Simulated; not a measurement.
# SiO₂: Seebeck coefficient, conductivity and power factor with electrons

SiO₂ (space group R32, No. 155), with a = 7.996 Å and c = 7.863 Å, at 300 K. The bands were computed in the unnamed code with PBEsol on 12 × 12 × 12 k-points. Transport follows from them with one relaxation time τ for all states and with bands that stay as they are when carriers are added.

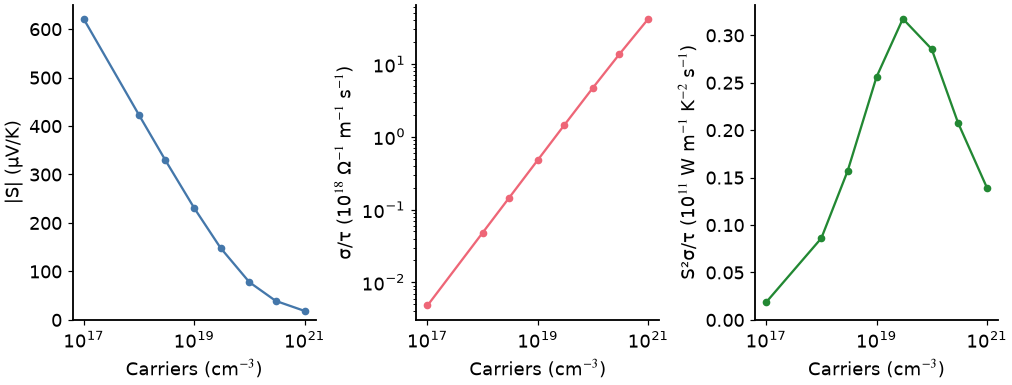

|S| falls with doping while the conductivity rises, so their combination S²σ has a best doping. Of the dopings shown, 3 × 10¹⁹ cm⁻³ gives the largest S²σ/τ, 3.17 × 10¹⁰ W m⁻¹ K⁻² s⁻¹, with |S| = 148 µV/K. To turn this into a power factor one needs τ, which these bands don't give: with τ = 10 fs it would be 3.2 µW cm⁻¹ K⁻². A crystal with so wide a gap can hardly be doped like this; the curves show what its bands alone would give. This is not the usual form of SiO₂, which has the space group P3₁21.

Wall times in the study that this comes from, which may hold more runs than are used here (unnamed code, PBEsol, SiO2, 9 atoms, k-mesh 6×6×6, cutoff 600 eV), all on 4 threads of Arm Neoverse V2, shared host:

| run | dense mesh | runs | wall time |
| --- | --- | --- | --- |
| SCF | – | 1 | 6.6 s |
| cell relaxation | – | 2 | 24 to 35 s each |
| SCF, dense-mesh levels and bands, from a saved state | 12×12×12 | 1 | 53 s |
| SCF and states at listed k-points, from a saved state | – | 3 | 11 to 45 s each |

Each time is that of one step. Some steps read the files of earlier runs, which need not all be listed here.
